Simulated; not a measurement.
System: Ir (Fm-3m), space group Fm-3m.

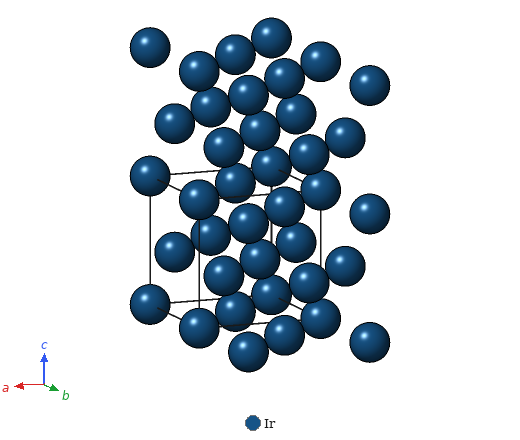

The structure (iridium blue). 1×2×2 conventional cells are drawn. Some periodic images of atoms are drawn too.

The structure is cubic, space group Fm-3m (No. 225). Conventional cell: a = 3.871 Å, b = 3.871 Å, c = 3.871 Å, α = 90.00°, β = 90.00°, γ = 90.00°. Nearest to Ir lie 12 Ir at 2.74 Å.

```xyz
1
Lattice="0.0000 1.9356 1.9356 1.9356 0.0000 1.9356 1.9356 1.9356 0.0000" Properties=species:S:1:pos:R:3 pbc="T T T"
Ir    0.0000    0.0000    0.0000
```

Computed with an electronic-structure code: DFT PBE, scalar-relativistic, plane waves, PAW; PAW set soft_1. Run with cutoff 420 eV, 12×12×12 k-mesh, Methfessel-Paxton occupations, smearing width 0.2 eV, 20×20×20 scattering mesh, 4×4×4 q-mesh, PAW set soft 1. No spin–orbit coupling, which matters for Ir.

Phonon-limited, linearised Boltzmann equation on a 20x20x20 mesh.

What does the calculation give for the resistivity against temperature?

Above the Debye range the phonon population grows as T, and so does the scattering: the resistivity is close to linear in T. The resistivity, along x is 5.23 μΩ cm at 300 K, going as T^1.1 above 200 K.

Table of resistivity, along x by temperature:

```
temperature (K)  resistivity, along x (μΩ cm)
             50                         0.187
             80                         0.763
            100                          1.21
            150                          2.30
            200                          3.31
            273                          4.72
            300                          5.23
            400                          7.09
            500                          8.92
            600                          10.7
```

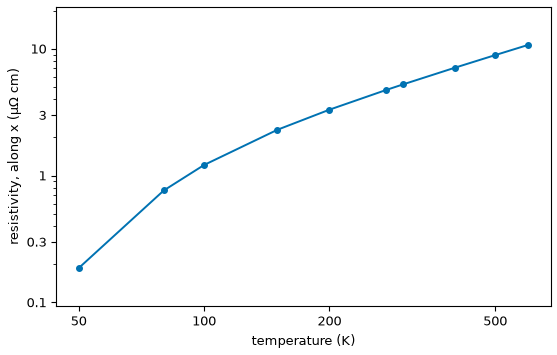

Resistivity, along x, plotted against temperature.

Cost of the run (DFPT phonons and electron-phonon coupling, PBE, Ir, 1 atom, k-mesh 12×12×12, cutoff 420 eV, q-mesh 4×4×4, dense mesh 20×20×20): 55 s of wall time on 8 threads of Intel Xeon Platinum 8581C at 2.10GHz (Emerald Rapids), shared host.

[Logs are printed without paths, hosts, clocks, repeated set-up lines and the standing remarks that a program may print on its own settings, such as how far it seeks lower states.]

[Hosts, paths, dates, database ids (printed as entryN), source tags and the programs' standing remarks are cut or masked in the printed files.]
